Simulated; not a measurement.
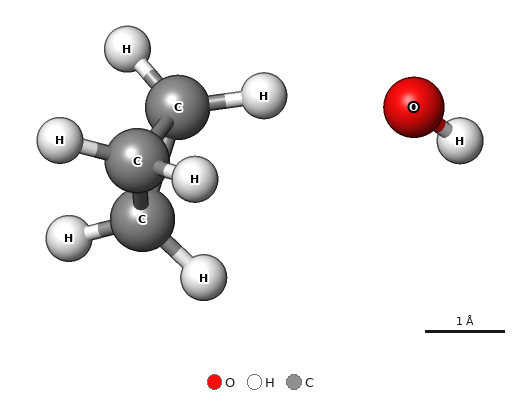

Figure 1. The structure (ball-and-stick view, seen at a tilt).

## Single-point calculation of C₃H₇O (charge −1)

System: C₃H₇O, charge −1.
Method: RKS PBE0-D4/def2-TZVPPD.

The geometry: rigid move from PBE0-D4/def2-TZVPD.

### The input
```yaml
crystal:
  periodic: [false, false, false]
  atoms:
    - {symbol: O, position_ang: [0.632134, -0.668295, -2.504147]}
    - {symbol: H, position_ang: [-0.024787, -0.562085, -3.199212]}
    - {symbol: C, position_ang: [0.346008, -0.438922, 1.184008]}
    - {symbol: C, position_ang: [0.368027, 0.687727, 0.197597]}
    - {symbol: C, position_ang: [-0.931840, 0.249766, 0.801024]}
    - {symbol: H, position_ang: [0.525370, -1.428476, 0.779544]}
    - {symbol: H, position_ang: [0.722222, -0.276779, 2.190383]}
    - {symbol: H, position_ang: [0.522507, 0.383488, -0.859582]}
    - {symbol: H, position_ang: [0.776990, 1.636885, 0.534680]}
    - {symbol: H, position_ang: [-1.411998, 0.873484, 1.549944]}
    - {symbol: H, position_ang: [-1.611566, -0.280577, 0.142959]}
basis:
  gaussian: {orbitals: "def2-TZVPPD.json"}
total_charge: -1
hamiltonian: {xc: pbe0, dispersion: d4}
output: {orbitals: {seedname: orbitals}}
```

Run on 4 threads of Arm Neoverse V2, 23 GiB of memory available, shared host.

Run as:
```bash
dft run in.yaml --threads 4 --pin off --events-out ev --progress --plain --max-ram 9574MiB
```

### Output
```
Functional definition: PBE0
  name "PBE0"
  cite "Adamo & Barone, J. Chem. Phys. 110, 6158 (1999) doi:10.1063/1.478522"
  cite "Perdew, Burke & Ernzerhof, Phys. Rev. Lett. 77, 3865 (1996) doi:10.1103/PhysRevLett.77.3865"
  parent pbe
  parameter a = 0.25
  parameter kappa = 0.804
  parameter beta = 0.06672455060314922
  exchange = (1 - a)*pbe_x(kappa = kappa, mu = beta*pi^2/3) + a*exact_x
  correlation = pbe_c(beta = beta)
1119 factors; their error is unknown
mean field evaluation 1: about -5261.1777 eV, gradient 5.2e1 eV
mean field evaluation 2: about -5121.1457 eV, gradient 1.5e2 eV
mean field evaluation 4: about -5265.2389 eV, gradient 2.5e1 eV
mean field evaluation 8: about -5266.9276 eV, gradient 2.1e-1 eV
mean field evaluation 16: about -5266.9133 eV, gradient 1.1e-3 eV
mean field -5266.91326022 eV, -193.5554922710 hartree, gradient 3.1e-5 eV, S^2 0.000000; 0 other end points of the search recorded, 0 dependent functions left out
reference -5266.91329864 eV, -193.5554936830 hartree; 17, 17 occupied and 253, 253 virtual orbitals, 1119 factors
Total energy: -5267.05208216 eV, -193.5605938834 hartree
```

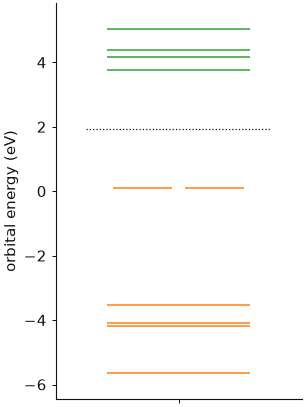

Figure 2. Orbital energies near the frontier; the dotted line parts filled from empty levels, and levels within 0.02 eV of each other stand side by side. Highest filled 0.12 eV, lowest empty 3.76 eV, 3.64 eV apart.

### Summary

| quantity | value |
| --- | --- |
| outcome | converged |
| total energy | −5267.0521 eV |
| mean-field energy | −5266.9133 eV |
| dispersion energy | −0.1388 eV |
| SCF solution under orbital rotations | stable |
| HOMO | 0.12 eV |
| LUMO | 3.76 eV |
| wall time | 2.3 s (CPU time 8.2 s) |
| peak memory | 0.6 GiB |

### Notes

The highest filled orbital lies above zero: either the extra electron isn't bound at this level, or the self-interaction error of the functional lifts the level.
